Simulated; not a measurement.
## Structural relaxation of ThSiO4 (I4_1/amd) (48 atoms)

Wanted: the relaxed structure of ThSiO4 (I4_1/amd) (48 atoms) and its electronic structure.

Program: an electronic-structure code. Level of theory: Kohn-Sham DFT, PBE, norm-conserving pseudopotentials, plane waves. Results are calculated unless marked as measured.

## Step 1: The starting structure

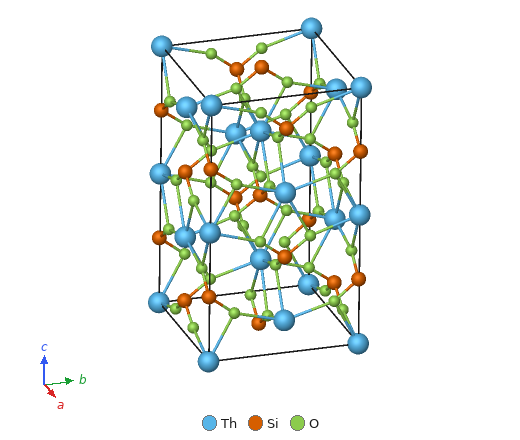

Start, viewed slightly off an axis; thorium blue, silicon orange, oxygen green. Some periodic images of atoms are drawn too.

The cell holds 48 atoms: 8 Th, 8 Si and 32 O. Its edges and angles: a = 7.148 Å, b = 7.148 Å, c = 12.618 Å, α = 90.0°, β = 90.0°, γ = 90.0°. It derives from ThSiO4 (I4_1/amd), repeated 1×1×2. ThSiO4, space group I4_1/amd, structure from the Crystallography Open Database, 1 x 1 x 2 conventional cells; every coordinate displaced by a Gaussian of 0.02 Å.

What the set-up can't give: Spin–orbit coupling is left out, which matters for the levels of the heavy elements.

## Step 2: Single point at the start

The forces at the start show how far the geometry lies from a minimum of this functional.

input.yaml reads:

```yaml
crystal:
  lattice:
    - [7.148, 0.0, 0.0]
    - [0.0, 7.148, 0.0]
    - [0.0, 0.0, 12.618]
  atoms:
    - { symbol: Th, position: [0.99762, 0.99814, 0.99982] }
    - { symbol: Th, position: [0.50182, 0.50605, 0.24893] }
    - { symbol: Th, position: [0.99349, 0.50262, 0.12433] }
    - { symbol: Th, position: [0.49936, 0.00092, 0.37092] }
    [... 38 atom lines left out ...]
    - { symbol: O, position: [0.32631, 0.99499, 0.5534] }
    - { symbol: O, position: [0.1711, 0.49787, 0.80063] }
    - { symbol: O, position: [0.50047, 0.67184, 0.92897] }
    - { symbol: O, position: [0.99642, 0.832, 0.6752] }
    - { symbol: O, position: [0.9989, 0.66569, 0.9461] }
    - { symbol: O, position: [0.50195, 0.8273, 0.69637] }
kpoints:
  mp_grid: { grid: [2, 2, 1] }
hamiltonian:
  xc: pbe
  pseudopotentials: { kind: nc, accuracy: standard }
scf:
  occupations: { method: fixed }
output:
  forces: true
```

Started as:

```sh
$ dft run input.yaml --threads 8 --pin off --max-ram 15872MiB --backend cpu --events-out ev --progress --plain --runs-dir out
```

It took 31 s on 8 threads of Arm Neoverse V2, shared host; peak memory 11 GiB.

The run gave:

| Quantity | Value |
| --- | --- |
| free energy | -53158.8099 eV |
| free energy per atom | -1107.4752 eV/atom |
| SCF cycles | 12 |
| r.m.s. force component | 3.708 eV/Å |
| longest force | 10.31 eV/Å |
| Fermi energy | 9.25 eV |

The r.m.s. force component of 3.7 eV/Å sets the starting point.

Length of the force by element:

```tsv
element	coordination	atoms	mean length of the force (eV/Å)	spread	least	most
O	all	32	7.72	1.05	5.49	10.3
Si	all	8	2.01	0.653	1.02	3.11
Th	all	8	0.617	0.173	0.354	0.861
```

## Step 3: Relaxation

The atoms are relaxed in the fixed cell, aiming at the force tolerance of the input.

Changes to input.yaml since step 2:

```diff
@@ -16 +16,4 @@
   forces: true
+relax:
+  f_tol: 0.03
+  max_steps: 60
```

It took 1.9 min on 8 threads; peak memory 11 GiB; 15 min of CPU time.

Relaxation path:

```tsv
step	energy less that of the first step (eV)	largest force component (eV/Å)
1	0.0000	7.7445
2	-11.1999	3.5049
3	-15.8944	0.2662
4	-16.0108	0.0138
5	-16.0108	0.0137
```

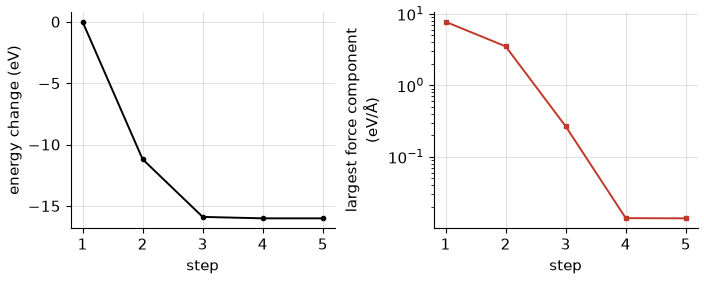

Energy and largest force along the relaxation.

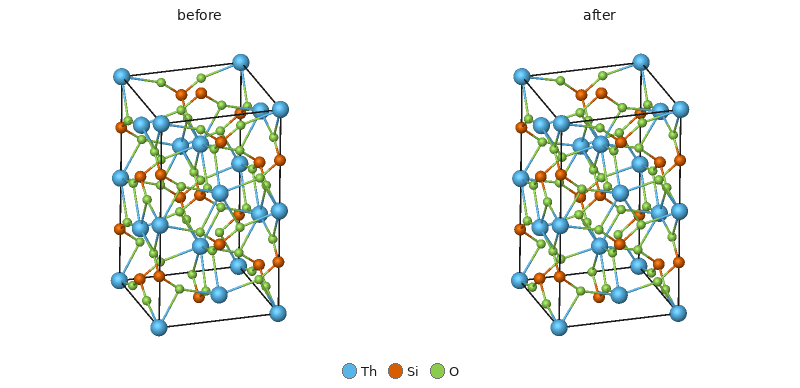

The structure before and after the relaxation, drawn at the same scale.

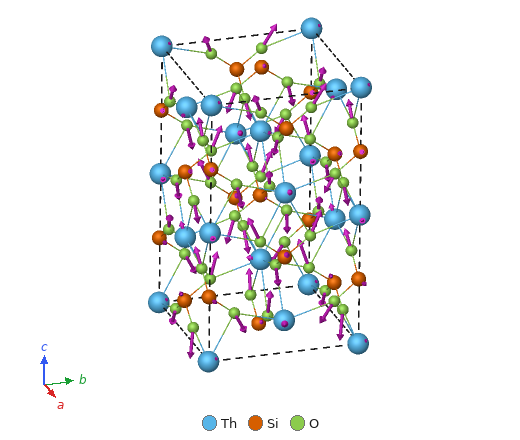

Displacements in the relaxation, exaggerated; the longest in the cell stands for 0.20 Å. Some periodic images of atoms are drawn too.

The atoms that moved most (Å):

```tsv
atom	dx	dy	dz	length
O24	-0.018	-0.061	0.184	0.195
O12	0.036	-0.028	-0.181	0.186
O15	0.050	0.000	0.179	0.185
O33	-0.028	0.047	-0.173	0.181
O14	0.004	-0.078	0.163	0.181
O10	0.024	-0.059	-0.163	0.175
O47	0.018	0.084	0.150	0.173
O13	-0.010	0.044	0.165	0.171
```

The relaxation changed the energy by -334 meV/atom, and atoms moved by 0.13 Å r.m.s., 0.20 Å at most.

## Step 4: Distances and neighbours after relaxation

Bonds before and after, by the cutoffs listed below:

```tsv
pair	bonds before	bonds after	mean before (Å)	mean after (Å)	spread before (Å)	spread after (Å)
O-Si	32	32	1.512	1.644	0.018	0.000
O-Th	64	64	2.506	2.413	0.056	0.045
```

Density 6.68 g/cm³, 13.43 Å³ an atom.

g(r), total and by pair (bins of 0.2 Å):

```tsv
r (Å)	total	O-O	O-Si	O-Th	Si-Si	Si-Th	Th-Th
1.60	2.70	0.00	12.15	0.00	0.00	0.00	0.00
1.80	0.00	0.00	0.00	0.00	0.00	0.00	0.00
2.00	0.00	0.00	0.00	0.00	0.00	0.00	0.00
2.20	0.00	0.00	0.00	0.00	0.00	0.00	0.00
2.40	2.43	0.00	0.00	10.95	0.00	0.00	0.00
2.60	0.56	1.25	0.00	0.00	0.00	0.00	0.00
2.80	1.37	3.08	0.00	0.00	0.00	0.00	0.00
3.00	1.50	3.39	0.00	0.00	0.00	0.00	0.00
3.20	0.35	0.00	0.00	0.00	0.00	6.35	0.00
3.40	1.20	1.35	2.65	0.00	0.00	0.00	0.00
3.60	0.54	1.22	0.00	0.00	0.00	0.00	0.00
3.80	1.22	0.55	4.38	0.00	0.00	0.00	0.00
4.00	0.93	0.00	0.00	0.00	8.35	8.35	8.35
4.20	0.00	0.00	0.00	0.00	0.00	0.00	0.00
4.40	2.22	1.64	1.72	5.00	0.00	0.00	0.00
4.60	1.18	1.14	0.00	3.00	0.00	0.00	0.00
4.80	1.44	1.16	2.85	1.35	0.00	0.00	0.00
5.00	0.36	0.19	0.00	0.00	0.00	5.05	0.00
5.20	1.30	1.78	0.00	2.31	0.00	0.00	0.00
5.40	1.21	2.17	1.09	0.00	0.00	0.00	0.00
5.60	0.23	0.00	1.05	0.00	0.00	0.00	0.00
5.80	0.21	0.47	0.00	0.00	0.00	0.00	0.00
6.00	2.60	1.81	3.56	0.87	10.90	3.65	10.90
6.20	0.74	0.42	0.00	2.51	0.00	0.00	0.00
6.40	1.05	1.38	1.58	0.00	1.60	0.00	1.60
6.60	0.33	0.74	0.00	0.00	0.00	0.00	0.00
6.80	1.07	1.37	0.68	1.40	0.00	0.00	0.00
7.00	0.59	0.33	2.00	0.00	0.00	0.00	0.00
```

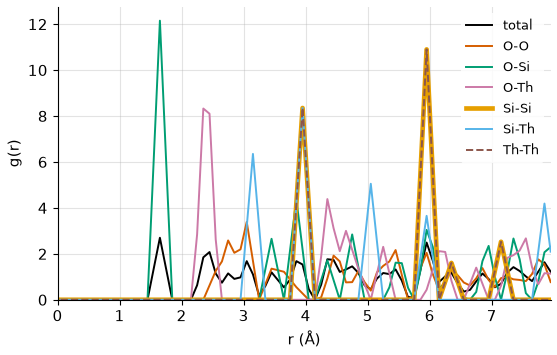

Pair distribution functions, lightly smoothed.

Bonds by pair of elements; cutoffs follow the first minimum of g(r), held within bounds set by covalent radii, and pairs that aren't listed don't count as bonded:

```tsv
pair A-B	cutoff (Å)	bonds	mean length (Å)	spread (Å)	shortest (Å)	B about A	A about B
O-Si	2.02	32	1.64	0	1.64	1	4
O-Th	3.18	64	2.41	0.045	2.37	2	8
```

How many atoms have how many bonded neighbours:

```tsv
element	mean	3	4	8
O	3	32	0	0
Si	4	0	8	0
Th	8	0	0	8
```

Bond angles, per cent of each kind in bins of 5°:

```tsv
angle (°)	O-Th-O	Si-O-Th	O-Si-O	Th-O-Th
60–65	7.1	0.0	0.0	0.0
65–70	0.0	0.0	0.0	0.0
70–75	14.3	0.0	0.0	0.0
75–80	28.6	0.0	0.0	0.0
80–85	0.0	0.0	0.0	0.0
85–90	0.0	0.0	0.0	0.0
90–95	14.3	0.0	0.0	0.0
95–100	0.0	50.0	0.0	0.0
100–105	0.0	0.0	33.3	0.0
105–110	0.0	0.0	0.0	100.0
110–115	0.0	0.0	66.7	0.0
115–120	0.0	0.0	0.0	0.0
120–125	0.0	0.0	0.0	0.0
125–130	0.0	0.0	0.0	0.0
130–135	14.3	0.0	0.0	0.0
135–140	14.3	0.0	0.0	0.0
140–145	0.0	0.0	0.0	0.0
145–150	0.0	0.0	0.0	0.0
150–155	7.1	50.0	0.0	0.0
```

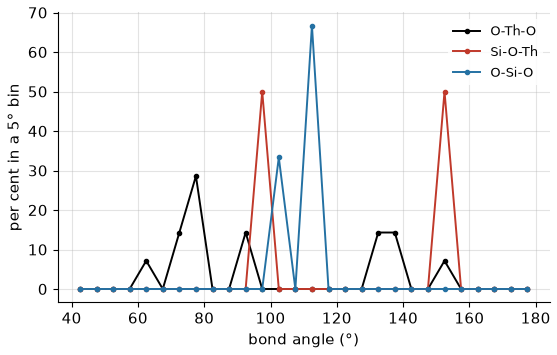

Distributions of the most common bond angles.

Bond angles (no mean is given where the spread exceeds 20°):

```tsv
angle	count	mean (°)	spread (°)
O-Th-O	224	-	-
Si-O-Th	64	-	-
O-Si-O	48	110	6.2
Th-O-Th	32	108	0
```

Oxygen atoms by the number of network formers (Si, P, Ge, B, Al, As, Ga) bound to them:

```tsv
network formers bound to O	O atoms	per cent
0	0	0
1	32	100
```

Network units: each former by its oxygen neighbours and how many of them bridge to another former:

```tsv
former	O neighbours	bridging O	atoms
Si	4	0	8
```

Counting bonds as in the table, all O atoms have 3, all Si atoms have 4 and all Th atoms have 8 bonded neighbours. Counting bonds to Si alone, not to Th, 0 % of the oxygens join two of these atoms and 100 % one. The commonest Si unit has 4 oxygens, 0 of them shared with other formers (8 of 8 atoms).

## Step 5: Single point at the relaxed geometry

The electronic structure is read at the final geometry, in a run of its own.

input.yaml reads:

```yaml
crystal:
  lattice:
    - [7.148, 0.0, 0.0]
    - [0.0, 7.148, 0.0]
    - [0.0, 0.0, 12.618]
  atoms:
    - { symbol: Th, position: [0.99696, 0.00025, 0.99993] }
    - { symbol: Th, position: [0.50182, 0.4995, 0.24994] }
    - { symbol: Th, position: [0.00185, 0.50025, 0.12493] }
    - { symbol: Th, position: [0.49679, 0.99955, 0.37496] }
    [... 38 atom lines left out ...]
    - { symbol: O, position: [0.31991, 0.99963, 0.54187] }
    - { symbol: O, position: [0.17886, 0.50028, 0.79187] }
    - { symbol: O, position: [0.50164, 0.67673, 0.91691] }
    - { symbol: O, position: [0.99725, 0.82311, 0.66685] }
    - { symbol: O, position: [0.00146, 0.67741, 0.95801] }
    - { symbol: O, position: [0.49738, 0.82242, 0.70801] }
kpoints:
  mp_grid: { grid: [2, 2, 1] }
hamiltonian:
  xc: pbe
  pseudopotentials: { kind: nc, accuracy: standard }
scf:
  occupations: { method: fixed }
output:
  forces: true
  stress: true
  populations: true
  dos:
    method: { smearing: { sigma: 0.08 } }
    de: 0.1
    projected: { site_lists: { O: [O], Si: [Si], Th: [Th] } }
  eigenvalues: true
  write_density: true
  write_potential: true
  volumetric_format: npy
```

Run time: 56 s. Hardware: 8 threads; peak memory 11 GiB; 7.3 min of CPU time.

Numbers from this run:

```yaml
free_energy: -53174.8206 eV
free_energy_per_atom: -1107.8088 eV/atom
scf_cycles: 12
pressure: 3.21 GPa
r_m_s_force_component: 0.00502 eV/Å
longest_force: 0.01524 eV/Å
fermi_energy: 8.954 eV
spacing_of_highest_filled_and_lowest_empty_level: 5.036 eV
spilling_of_the_projection: 0.00535
```

Löwdin charges by element (they lack the spilled electrons, 0.045 e an atom on average):

```tsv
element	coordination	atoms	mean charge (e)	spread	least	most
O	all	32	-0.675	1.0e-4	-0.675	-0.675
Si	all	8	1.71	0	1.71	1.71
Th	all	8	1.26	1.0e-4	1.26	1.26
```

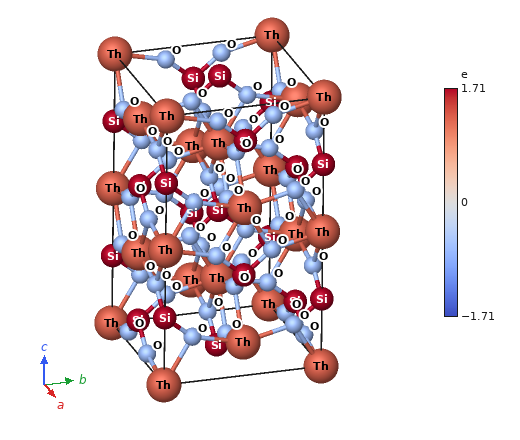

Atoms coloured by Löwdin charge. Some periodic images of atoms are drawn too.

Density of states as counts of states in windows of 1 eV (from the Fermi level), total and the larger projections:

```tsv
from (eV)	to (eV)	total	O p	Th d	Th p
-14	-13	24.0	2.0	0.1	16.8
-13	-12	2.9	0.1	0.0	2.0
-12	-7	0.0	0.0	0.0	0.0
-7	-6	5.6	3.6	0.6	0.0
-6	-5	10.0	6.3	0.3	0.4
-5	-4	17.4	12.1	2.0	0.2
-4	-3	29.2	21.2	1.9	0.7
-3	-2	33.0	26.4	3.4	0.5
-2	-1	53.5	46.5	2.3	1.2
-1	0	41.4	38.1	0.6	0.7
0	1	1.9	1.8	0.0	0.1
1	4	0.0	0.0	0.0	0.0
4	5	0.1	0.0	0.0	0.0
```

The curve was stored every 0.10 eV, coarse against its broadening of 0.08 eV, so these counts are rough.

With fixed occupations the program's Fermi level is the highest filled level; weight inside the gap is the broadening of levels at its edges.

Between -26 and -14 eV lie 85 more states.

The stored curve holds about 304 of the 400 electrons; the rest, give or take the few that broadening carries across the Fermi level, lie in deeper levels below its range.

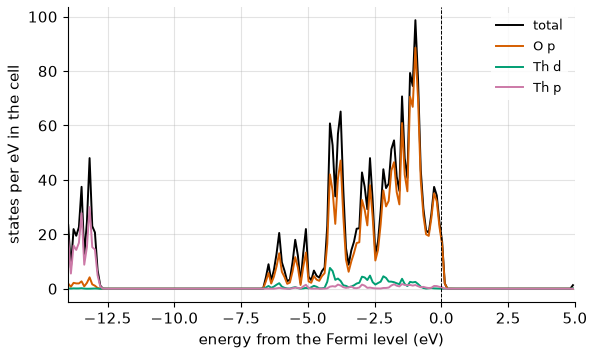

Total and projected density of states, with the broadening of the input.

The levels nearest the highest filled one (over half full), pooled over k-points and spins:

```tsv
level less the highest filled one (eV)	occupation
-0.0661	2
-0.0579	2
-4.0e-4	2
-3.0e-4	2
-2.0e-4	2
0	2
5.04	0
5.06	0
5.06	0
5.14	0
5.14	0
5.14	0
```

Mean Löwdin charges: O -0.68, Si +1.71, Th +1.26 e (they miss 0.53 % of the electrons, so they add up to more than the cell's charge).

## Step 6: Outcome

- energy change in the relaxation: -333.6 meV/atom
- r.m.s. displacement: 0.13 Å
- largest displacement: 0.195 Å
- free energy per atom: -1107.8088 eV/atom
- density: 6.679 g/cm³
- pressure: 3.21 GPa
- r.m.s. force component: 0.00502 eV/Å
- gap (highest filled to lowest empty level): 5.036 eV
- wall time of the 3 DFT runs: 3.4 min

What this shows: Relaxation lowers the energy by 334 meV/atom and moves atoms by 0.13 Å r.m.s.; the r.m.s. force component goes from 3.7 to 0.0050 eV/Å. By the final cutoffs no bond was broken or made. From the first step to the last the energy fell by 16.011 eV, and the largest move was 0.20 Å (O24). The O-Si bonds change most in mean length: from 1.512 Å (spread 0.018) to 1.644 Å (spread 0.000). Counting bonds as in the table, all O atoms have 3, all Si atoms have 4 and all Th atoms have 8 bonded neighbours. Counting bonds to Si alone, not to Th, 0 % of the oxygens join two of these atoms and 100 % one. The highest filled and lowest empty levels differ by 5.04 eV on the run's k-points; the mesh holds the band edges only if they fold onto it, so the gap at this level can be narrower or closed.

**Limits.** Forces of over 1 eV/Å at the start, largest on O, show that the listed positions lie far from a minimum at this level. The pressure of 3.2 GPa shows the cell to be compressed for this functional.

[Logs are printed without paths, hosts, clocks, repeated set-up lines and the standing remarks that a program may print on its own settings, such as how far it seeks lower states.]

[Hosts, paths, dates, database ids (printed as entryN), source tags and the programs' standing remarks are cut or masked in the printed files.]
